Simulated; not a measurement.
# The band structure of HfSi₂

HfSi₂ (space group Cmcm, No. 63); a = 3.672 Å, b = 14.570 Å and c = 3.641 Å. The plot shows bands computed with r²SCAN (a plane-wave cutoff of 500 eV and 10 × 10 × 10 k-points). Dots are the computed points. Zero is the Fermi level.

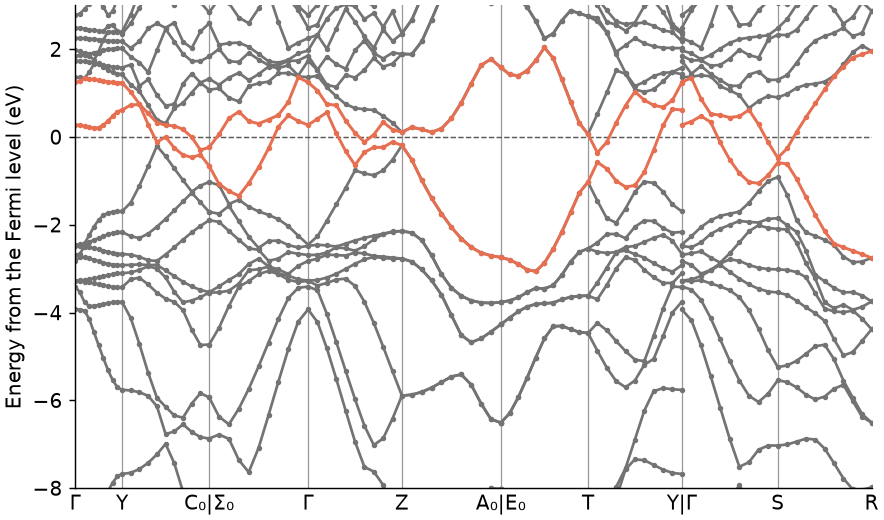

There is no gap: two bands pass through the Fermi level on the path. The lowest of them runs from −3.06 eV between E₀ and T (about 40 % of the way from E₀) to 0.74 eV between Y and C₀ (about 20 % of the way from Y). Another, higher up, runs from −0.47 eV at S to 2.04 eV between T and E₀ (about 50 % of the way from T). The run leaves out spin–orbit coupling, which for Hf splits and shifts bands noticeably.

Measured cost: 3.7 min on 2 threads of Arm Neoverse V1, shared host (SCF, bands and DOS, r2SCAN, HfSi2, 6 atoms, k-mesh 10×10×10, cutoff 500 eV, dense mesh 16×16×16).
